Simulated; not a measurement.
# Bands by layer and vacuum level of the (001) face of hcp Os (6-atom slab), part 2 of 3

How far below the vacuum do the levels of the (001) face of hcp Os (6-atom slab) lie, and where along the normal do they sit? Spin–orbit coupling is left out of the bands unless a step names it.

DFT, PBEsol, plane-wave PAW, default files, scalar-relativistic.

So far, work function, upper face (eV): step 3 (relaxation) 5.48.

## (4) Bands by layer

The main run: bands along the zone's path, each state's share in the top and middle regions, the DOS and the planar potential.

The input, input.yaml:

```yaml
crystal:
  lattice:
    - [2.7341, 0.0, 0.0]
    - [-1.36705, 2.3678000565, 0.0]
    - [0.0, 0.0, 26.79925]
  atoms:
    - { symbol: Os, position: [0.6666666667, 0.3333333333, 0.6978230749] }
    - { symbol: Os, position: [0.3333333333, 0.6666666667, 0.620537726] }
    - { symbol: Os, position: [0.6666666667, 0.3333333333, 0.540296837] }
    - { symbol: Os, position: [0.3333333333, 0.6666666667, 0.459703163] }
    - { symbol: Os, position: [0.6666666667, 0.3333333333, 0.379462274] }
    - { symbol: Os, position: [0.3333333333, 0.6666666667, 0.3021769251] }
kpoints:
  mp_grid: { grid: [18, 18, 1] }
scf:
  occupations: { method: fermi_dirac, width: 0.05 }
  n_extra_bands: 8
hamiltonian:
  xc: pbesol
  pseudopotentials: { kind: paw }
output:
  forces: true
  write_potential: true
  volumetric_format: []
  dos:
    projected: true
    de: 0.05
    e_range: [-30, 12]
    method: { smearing: { sigma: 0.15, scheme: gaussian } }
  eigenstates:
    kpoints:
      - [0.33333333, 0.33333333, 0.0]
      - [0.31666667, 0.31666667, 0.0]
      - [0.3, 0.3, 0.0]
      - [0.28333333, 0.28333333, 0.0]
      - [0.26666667, 0.26666667, 0.0]
      - [0.25, 0.25, 0.0]
      # [... 40 more points ...]
      - [0.36666667, 0.26666667, 0.0]
      - [0.35, 0.3, 0.0]
    e_range: [-8.0, 4.0]
    unfold:
      supercell_matrix: [[1, 0, 0], [0, 1, 0], [0, 0, 1]]
      layers:
        axis: 3
        edges: [0.152919, 0.419582, 0.419682, 0.580317, 0.580417, 0.84708]
```

Command:

```bash
dft run input.yaml --threads 8 --pin off --max-ram 23552MiB --backend cpu --events-out ev --progress --plain --runs-dir out
```

Numbers of over 12 decimals in the logs are rounded to 6 here.

The program printed:

```text
[...]
Crystal: 6 atoms, lattice volume = 173.493 Å³
Basis set: ecut = 420 eV, 3419 PW (Γ), exchange–correlation on 40×40×360 points (8 copies of the dense FFT grid, shifted against one another)
Bands: 56, of which v1, the nominal top of the filled ones, is band 48 counted from 1 (47 counted from 0)
Symmetry: 12 space group operations
[...]
k-points: 37 of 324
[...]
SCF iter   1: F=—  HF=-67503.676585 eV  |F-HF|=—  |Δ(HF+E_count)|=         —  Δρ=8.92e-3  dr2=7.85e-1  ethr=1.77e-3  ⟨swp⟩=8.9  Hψ=10131  notcnv=0
[...]
SCF iter   8: F=-67503.662195 eV  HF=-67503.662195 eV  |F-HF|=5.29e-8  |Δ(HF+E_count)|=   1.90e-7  Δρ=2.79e-6  dr2=1.21e-8  ethr=1.04e-10  ⟨swp⟩=16.6  Hψ=17890  notcnv=0
SCF 1 converged in 8 iterations: F = -67503.662195 eV  dr2 = 1.21e-8
[...]
SCF converged after 8 iterations
Free energy (F): -67503.662195 eV
[...]
Internal energy: -67503.628941 eV  (E = F + TS)
E sigma→0 (E₀):  -67503.645568 eV
Entropy (-TS):   -0.033255 eV (-5.542 meV/atom)
Fermi energy:    9.752112 eV
[...]
--- Forces (eV/Å), atoms counted from 1 ---
  atom   1  Os     0.00000000    -0.00000000    -0.04768814
  atom   2  Os     0.00000000     0.00000000     0.03699555
  atom   3  Os     0.00000000    -0.00000000     0.34469351
  atom   4  Os     0.00000000     0.00000000    -0.34469351
  atom   5  Os     0.00000000    -0.00000000    -0.03699555
  atom   6  Os    -0.00000000     0.00000000     0.04768814
  max |Σ_I F_I| component: 8.33e-17 eV/Å
--- Band table (eV; the first three rows and the last of 37) ---
  k-point 0: bands = [... 44 lower, 7.4138, 7.4138, 7.8659, 8.5249, 8.5249, 9.3029, 9.3029, 9.5686, ... 4 higher]
  k-point 1: bands = [... 44 lower, 7.3734, 7.5034, 7.9144, 8.4470, 8.4805, 9.1752, 9.2662, 9.3653, ... 4 higher]
  k-point 2: bands = [... 44 lower, 7.5740, 7.7656, 7.8233, 8.2250, 8.4385, 8.6774, 9.0869, 9.2013, ... 4 higher]
  k-point 36: bands = [... 44 lower, 8.2928, 8.8675, 10.1409, 10.7537, 10.7537, 11.3028, 11.3028, 11.3424, ... 4 higher]
```

It took 6.8 s on 8 threads of Arm Neoverse V1, shared host; peak memory 0.88 GiB; 51 s of CPU time.

Numbers from this step:

```
free energy                                    : -67503.6622 eV
energy at zero smearing                        : -67503.6456 eV
smearing term TS                               : 0.03325 eV
Fermi energy                                   : 9.752 eV
zero of energy                                 : Fermi level
share of occupied states in no projected shell : 0.0227 of the occupied states in the window
DOS at the Fermi level                         : 4.047 states/eV/cell
work function, upper face                      : 5.442 eV
work function, lower face                      : 5.442 eV
```

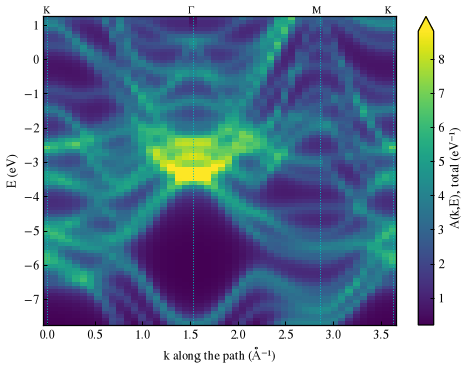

A(k,E), total over k along the path and E. Zero: Fermi level.

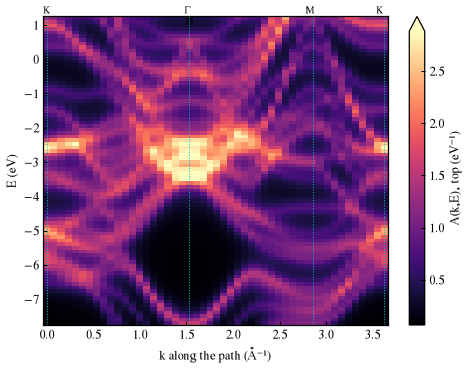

A(k,E), top over k along the path and E. Zero: Fermi level.

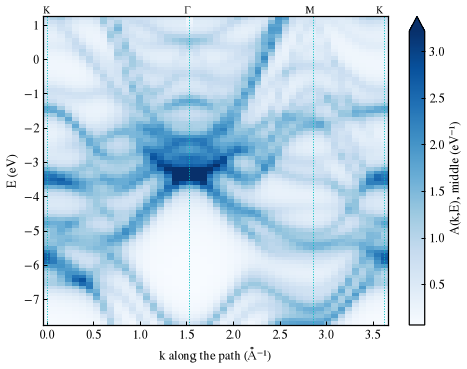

A(k,E), middle over k along the path and E. Zero: Fermi level.

Peaks of A(k,E) at the labelled points: for each region the eleven nearest the zero at most, each over 6 % of that point's highest, and the highest may be left out; weight and spread sum the levels within three half widths or 0.3 eV, so near peaks share levels. Peaks of the spectral function, the first 40 of 69 rows:

```
point  weight on  E (eV)  A (1/eV)  weight near the peak  rms spread of levels (eV)
    K      total    -6.5       2.5                     2                      0.239
    K      total   -5.84     6.242                     6                      0.248
    K      total      -5     6.063                     5                      0.179
    K      total   -3.36     5.113                     4                      0.132
    K      total   -2.58     6.793                     4                      0.032
    K      total   -1.46     3.726                     3                      0.275
    K      total    -0.9      2.22                     3                      0.275
    K      total     0.4     2.258                     1                          0
    K      total    1.02     4.239                     5                      0.276
    K        top   -5.86     1.786                 1.799                      0.268
    K        top   -5.02     2.426                 1.844                      0.151
    K        top   -3.34     1.403                  0.98                      0.131
    K        top   -2.58     3.178                 1.945                      0.031
    K        top   -1.48     0.966                 0.824                       0.29
    K        top    -0.9     0.745                 0.824                       0.29
    K        top     0.4     0.919                 0.417                          0
    K        top       1     1.859                 1.457                      0.268
    K     middle    -6.5     1.113                 0.671                      0.208
    K     middle   -5.84     2.674                 2.399                      0.216
    K     middle   -4.78     1.727                  1.31                      0.217
    K     middle   -3.54     2.463                  2.04                      0.131
    K     middle   -1.46     1.795                 1.353                      0.241
    K     middle   -0.92     0.729                 1.353                      0.241
    K     middle     0.4      0.42                 0.166                          0
    Γ      total   -3.36     12.56                    11                      0.244
    Γ      total   -2.84     8.406                    14                      0.403
    Γ      total   -2.44     8.029                     9                      0.311
    Γ      total   -1.22     4.024                     2                          0
    Γ      total   -0.44     4.394                     3                      0.125
    Γ      total     0.5     4.525                     3                      0.085
    Γ        top   -3.36     3.648                 3.375                      0.258
    Γ        top    -2.8     3.042                 4.539                      0.385
    Γ        top   -2.46     2.921                 3.265                      0.298
    Γ        top   -1.22     1.143                 0.525                          0
    Γ        top   -0.42     1.775                  1.28                      0.128
    Γ        top    0.48      1.57                 1.044                      0.088
    Γ     middle   -3.36     5.262                 4.247                      0.218
    Γ     middle   -2.92      2.51                 5.438                      0.418
    Γ     middle   -2.38     2.302                 2.469                      0.341
    Γ     middle   -1.22     1.737                 0.949                          0
```

The DOS has structure finer than the step of the table below, so its rows give means over 1 eV, whole bins alone (the curve runs from -12.6 to 0.975 eV). Peaks (eV: height): total -6.4: 7.16, -4.4: 7.24, -3.5: 8.41, -2.6: 11.0; Os 5d -6.4: 6.02, -5.1: 6.48, -3.5: 7.78, -2.6: 10.3; Os 6s -8.7: 0.883, -8.0: 1.11, -7.6: 1.59, -2.1: 0.667; Os 6p* -2.2: 0.373, -1.3: 0.313, -0.2: 0.295, 0.5: 0.289.

* holds the states left over by the projection beside any projected weight of its own. DOS against E, zero at the Fermi level; means over each step; values in states/eV/cell:

```csv
E (eV),total,Os 5d,Os 6s,Os 6p*
-12,0,0,0,0
-11,0.0583,1.5e-4,0.0577,4.8e-4
-10,0.298,0.00553,0.288,0.00507
-9,0.580,0.0462,0.520,0.0144
-8,1.83,0.866,0.933,0.0315
-7,5.09,3.88,1.14,0.0652
-6,5.27,4.55,0.630,0.0928
-5,6.15,5.65,0.345,0.150
-4,5.53,5.07,0.329,0.130
-3,8.15,7.60,0.363,0.191
-2,8.02,7.20,0.498,0.322
-1,4.78,4.19,0.319,0.267
0,4.65,4.13,0.275,0.243
```

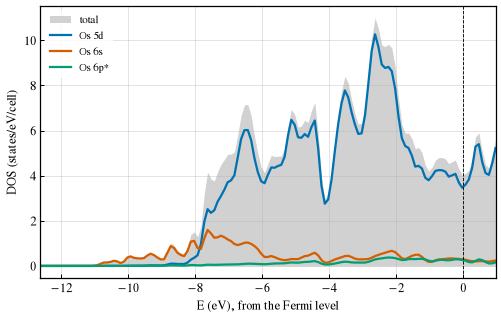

DOS, plotted against E.

This run's widths, added to any smearing of the DOS itself: Gaussian 0.45 eV, Lorentzian 0.1 eV plus 0.08 an eV of depth. Table of intensity by binding energy, zero at the Fermi level; values in % of the maximum within 13 eV:

| binding energy (eV) | 21.2 eV | 40.8 eV | 1486.7 eV | 5414.7 eV | 9251.7 eV |
| --- | --- | --- | --- | --- | --- |
| 0 | 25.9 | 25.7 | 26.1 | 26.2 | 26.5 |
| 2 | 85.3 | 84.5 | 85.7 | 86.0 | 86.3 |
| 4 | 57.9 | 54.7 | 58.7 | 58.9 | 59.1 |
| 6 | 50.2 | 47.1 | 51.5 | 52.5 | 53.7 |
| 8 | 13.4 | 12.0 | 14.9 | 16.8 | 19.2 |
| 10 | 1.73 | 1.58 | 2.21 | 2.87 | 3.77 |
| 12 | - | 0.650 | 0.766 | 0.849 | 0.960 |

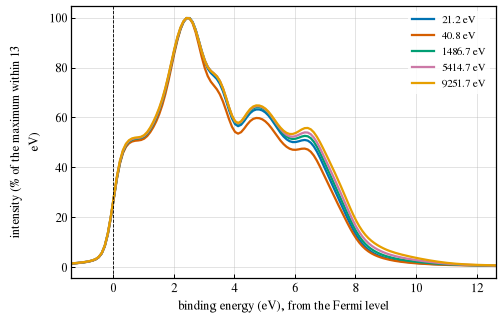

Intensity, plotted against binding energy.

Maxima picked by a test of local sharpness, so broad peaks and shoulders can be missing; peaks within 0.45 eV of a curve's cut are left out. Valence peaks, by row:

| photon energy (eV) | binding energy (eV) | height (% of the maximum within 13 eV) | main shell | its share (%) |
| --- | --- | --- | --- | --- |
| 21.2 | 6.35 | 50.99 | Os 5d | 99.67 |
| 21.2 | 4.75 | 63.25 | Os 5d | 99.74 |
| 21.2 | 2.5 | 100 | Os 5d | 99.73 |
| 40.8 | 6.3 | 47.56 | Os 5d | 99.86 |
| 40.8 | 4.75 | 59.82 | Os 5d | 99.9 |
| 40.8 | 2.45 | 100 | Os 5d | 99.9 |
| 1487 | 6.35 | 52.65 | Os 5d | 97.2 |
| 1487 | 4.8 | 64.18 | Os 5d | 98.73 |
| 1487 | 2.5 | 100 | Os 5d | 98.97 |
| 5415 | 6.35 | 54.07 | Os 5d | 93.7 |
| 5415 | 4.75 | 64.56 | Os 5d | 97.07 |
| 5415 | 2.45 | 100 | Os 5d | 97.59 |
| 9252 | 6.4 | 55.85 | Os 5d | 88.9 |
| 9252 | 4.75 | 64.87 | Os 5d | 94.87 |
| 9252 | 2.45 | 100 | Os 5d | 95.79 |

The planar mean, electrostatic potential oscillates, so the rows of the table below give means over windows of 2.16 Å about each position, cut where the curve ends. Its maxima inside the range that stand out by 2 % of the span (Å: eV): 9.1: -4.03, 11.3: -3.30, 13.4: -2.93, 15.5: -3.30, 17.7: -4.03. Its minima: 8.0: -21.7, 10.1: -22.3, 12.4: -22.1, 14.4: -22.1, 16.7: -22.3, 18.8: -21.7.

From the Fermi level. The planar mean, electrostatic potential by z; means over each step:

| z (Å) | planar mean, electrostatic potential (eV) |
| --- | --- |
| 1.08 | 5.44 |
| 3.24 | 5.44 |
| 5.40 | 5.22 |
| 7.56 | -9.99 |
| 9.72 | -13.6 |
| 11.88 | -13.1 |
| 14.04 | -13.0 |
| 16.20 | -13.2 |
| 18.36 | -13.1 |
| 20.52 | 3.22 |
| 22.68 | 5.43 |
| 24.84 | 5.44 |

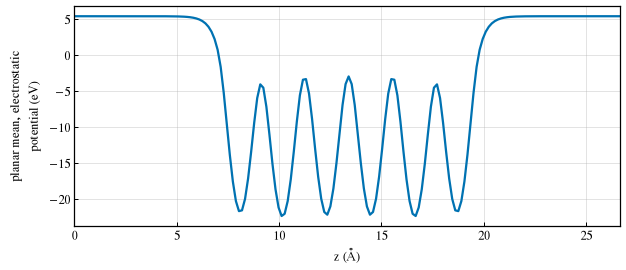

Planar mean, electrostatic potential against z.

Shapes are the site's partial DOS without matrix elements, which overweights lines from ligand s bands. Intensity, Os L-beta5 against emission energy less the core level's binding energy, zero at the Fermi level; read off at these points:

| emission energy less the core level's binding energy (eV) | intensity, Os L-beta5 (% of the unpolarised maximum) |
| --- | --- |
| -12.50 | 14.2 |
| -12.00 | 16.0 |
| -11.50 | 18.1 |
| -11.00 | 20.7 |
| -10.50 | 23.9 |
| -10.00 | 27.6 |
| -9.50 | 32.1 |
| -9.00 | 37.4 |
| -8.50 | 43.6 |
| -8.00 | 50.5 |
| -7.50 | 57.8 |
| -7.00 | 65.3 |
| -6.50 | 72.5 |
| -6.00 | 79.3 |
| -5.50 | 85.3 |
| -5.00 | 90.5 |
| -4.50 | 94.7 |
| -4.00 | 97.9 |
| -3.50 | 99.7 |
| -3.22 | 100.0 |
| -3.00 | 99.8 |
| -2.50 | 97.9 |
| -2.00 | 93.7 |
| -1.50 | 87.6 |
| -1.00 | 79.8 |
| -0.50 | 71.1 |
| 0.00 | 62.1 |
| 0.50 | 53.3 |
| 1.00 | 45.3 |

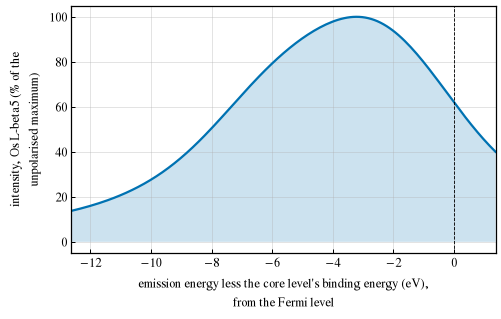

Intensity, Os L-beta5 against emission energy less the core level's binding energy.

Sums over each group's atoms; left-over states aren't shared out by site. Site centres, by row:

```
       group  element  shell  occupied states  centre of occupied part (eV)  centre up to the window's top (eV)
     layer 1       Os     6s           0.9927                        -4.808                              -4.479
     layer 1       Os     5d            6.832                        -3.166                              -2.709
     layer 2       Os     6s           0.8892                        -6.631                              -6.447
     layer 2       Os     5d            6.809                        -4.103                              -3.649
     layer 3       Os     6s           0.9106                        -6.351                              -6.175
     layer 3       Os     5d            6.866                        -3.836                              -3.491
      middle       Os     6s           0.9106                        -6.351                              -6.175
      middle       Os     5d            6.866                        -3.836                              -3.491
other layers       Os     6s            1.882                        -5.669                               -5.39
other layers       Os     5d            13.64                        -3.634                              -3.171
```

Window up to 1.0 eV. Shell moments, by row:

| element | shell | occupied states an atom | centre of occupied part (eV) | rms width of occupied part (eV) | centre up to the window's top (eV) | rms width up to the window's top (eV) |
| --- | --- | --- | --- | --- | --- | --- |
| Os | 6s | 0.9308 | -5.891 | 2.71 | -5.643 | 2.931 |
| Os | 6p* | 0.2346 | -3.003 | 2.163 | -2.579 | 2.326 |
| Os | 5d | 6.836 | -3.702 | 2.039 | -3.276 | 2.317 |

The spectra weight each projected shell by its atomic cross section (Dirac–Hartree–Slater) and angular factor, for unpolarised light with the analyser at 60° from the beam. Broadening, on top of any smearing of the DOS itself: a Gaussian of 0.45 eV and a Lorentzian of 0.1 eV plus 0.08 times the binding energy (full widths), Fermi edge at 300 K. Each atom is damped by exp[−depth/(λ cos θ)], θ = 0° from the normal, λ from the universal curve. Curves are cut 10 eV under the photon energy, above any shell that the free atom's threshold puts out of reach, or at the lower edge of the window: 11.2 eV at 21.2 eV, 12.7 eV at 40.8 eV, 12.7 eV at 1486.7 eV, 12.7 eV at 5414.7 eV and 12.7 eV at 9251.7 eV. A star in tables and legends marks shells that hold the states left over by the projection (2.3 % of the filled ones), a stand-in for orbitals that the files don't project on. Dipole terms alone, which is rough above 3 keV; no background, satellites or final-state effects.

How the area divides among the shells (%):

```
shell  21.2 eV  40.8 eV  1486.7 eV  5414.7 eV  9251.7 eV
Os 6s      0.2      0.1        2.0        4.6        8.0
Os 5d     99.6     99.9       97.8       95.1       91.5
```

Regions along c: top from 15.6 to 22.7 Å, middle from 11.2 to 15.6 Å.

States with weight above 0.08 nearest the zero at K of the zone, within the window kept, -8.0 to 1.3 eV (levels that the program groups as degenerate share a row):

```
E (eV)  weight, total  weight, top  weight, middle
 -3.59           2.00         0.45            1.11
 -3.32           2.00         0.53            0.93
 -2.62           1.00         0.47            0.06
 -2.59           1.00         0.48            0.05
 -2.55           2.00         1.00            0.00
 -1.48           1.00         0.34            0.31
 -1.46           1.00         0.13            0.74
 -0.89           1.00         0.35            0.30
  0.39           1.00         0.42            0.17
  1.00           2.00         0.99            0.02
```

States with weight above 0.08 nearest the zero at Γ of the zone, within the window kept, -8.0 to 1.3 eV (levels that the program groups as degenerate share a row):

```csv
E (eV),"weight, total","weight, top","weight, middle"
-2.79,1.00,0.39,0.22
-2.71,1.00,0.49,0.02
-2.46,2.00,0.84,0.31
-2.34,2.00,0.57,0.86
-1.89,1.00,0.33,0.35
-1.23,2.00,0.53,0.95
-0.45,2.00,0.81,0.37
-0.18,1.00,0.47,0.07
0.36,1.00,0.40,0.20
0.54,2.00,0.64,0.71
```

States with weight above 0.08 nearest the zero at M of the zone, within the window kept, -8.0 to 1.3 eV (levels that the program groups as degenerate share a row):

| E (eV) | weight, total | weight, top | weight, middle |
| --- | --- | --- | --- |
| -3.04 | 1.00 | 0.38 | 0.24 |
| -2.95 | 1.00 | 0.43 | 0.13 |
| -2.05 | 1.00 | 0.41 | 0.17 |
| -1.92 | 1.00 | 0.21 | 0.58 |
| -1.72 | 1.00 | 0.29 | 0.41 |
| -1.35 | 1.00 | 0.33 | 0.35 |
| -0.86 | 1.00 | 0.34 | 0.33 |
| -0.19 | 1.00 | 0.30 | 0.41 |
| 0.40 | 1.00 | 0.41 | 0.17 |
| 1.03 | 1.00 | 0.38 | 0.24 |

The largest force component on a free atom is 0.048 eV/Å, a little over the usual target of 0.03 eV/Å. The work function differs by 0.03 eV from that of the relaxation's coarser mesh, a measure of the mesh error. At the Fermi level the DOS is 4.05 states/eV a cell, and on the broadened curves Os 5d holds 86 % of the total there.

(Part 2 of 3 ends here.)

[Logs are printed without paths, hosts, clocks, repeated set-up lines and the standing remarks that a program may print on its own settings, such as how far it seeks lower states.]

[Hosts, paths, dates, database ids (printed as entryN), source tags and the programs' standing remarks are cut or masked in the printed files.]

[Maps of the electrostatic potential energy from the program leave out the sawtooth potential of an applied field or a dipole correction, so their vacuum need not be flat; work functions include it.]
